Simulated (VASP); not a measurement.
# Density of states of ZrO₂

ZrO₂ (space group P2₁/c, No. 14), a = 5.148 Å, b = 5.248 Å, c = 5.315 Å and β = 99.3°. A rev-vdW-DF2 calculation by VASP (8 × 8 × 8 k-points). The cell was relaxed with rev-vdW-DF2. Zero is the top of the valence band.

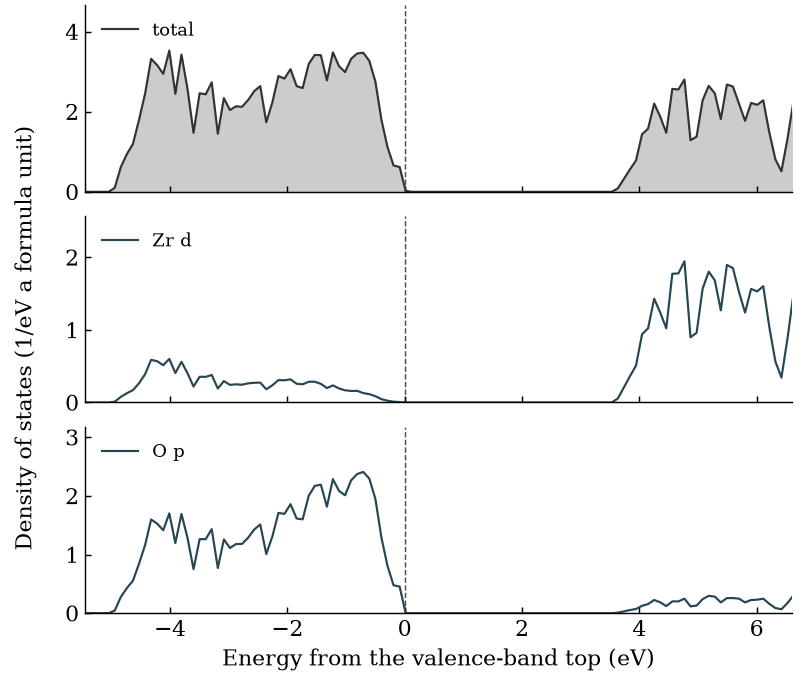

Between 0 and 3.60 eV the mesh has no states: that is the gap. From about −4.9 eV up to zero the filled states follow one another without a break and hold 12 electrons a formula unit; taken together they are mostly O p (about 60 %). The run's other 12 electrons a formula unit lie deeper. In the first eV above the gap the states are mostly Zr d (about 65 %). Gaps from rev-vdW-DF2 tend to fall short of measured ones. Shares are parts of the total, and like the curves by orbital they count only what lies inside spheres round the atoms.

The run (VASP, SCF and DOS, rev-vdW-DF2, ZrO2, 12 atoms, k-mesh 8×8×8, cutoff 520 eV) took 2.5 min on 8 MPI ranks of AMD EPYC 9R45 (Zen 5), shared host.
